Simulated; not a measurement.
# How the atoms sit in ZnPS₃

ZnPS₃ in the monoclinic space group C2/m; a = 6.013 Å, b = 10.416 Å, c = 7.714 Å and β = 105.0°. This is the relaxed structure, by PBE.

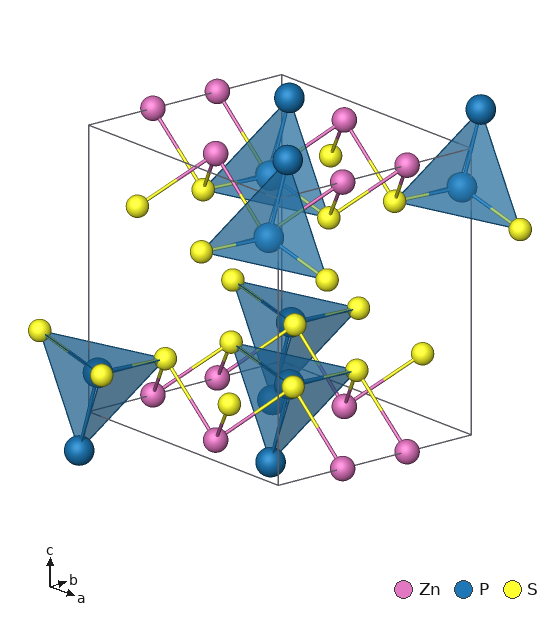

The P atoms sit inside the shaded polyhedra. The frame is the conventional cell. Atoms beyond the cell are drawn where they complete the neighbours of those inside.

Each Zn has six S neighbours, 2.58 Å away, at the corners of an octahedron. Around each P lie three S and one P, at the corners of a distorted tetrahedron, three at 2.05 Å and one at 2.21 Å. The ZnS₆ octahedra share edges with one another. Each S is bound to one P and two Zn. The bonds drawn link the atoms into layers; none run from one layer to the next.

With 4 formula units in a cell of 466.7 Å³ the density is 2.74 g/cm³.

Cost of the run (cell relaxation, PBE, ZnPS3, 10 atoms, k-mesh 6×6×4, cutoff 420 eV): 71 s of wall time on 4 threads of Arm Neoverse V1, shared host.
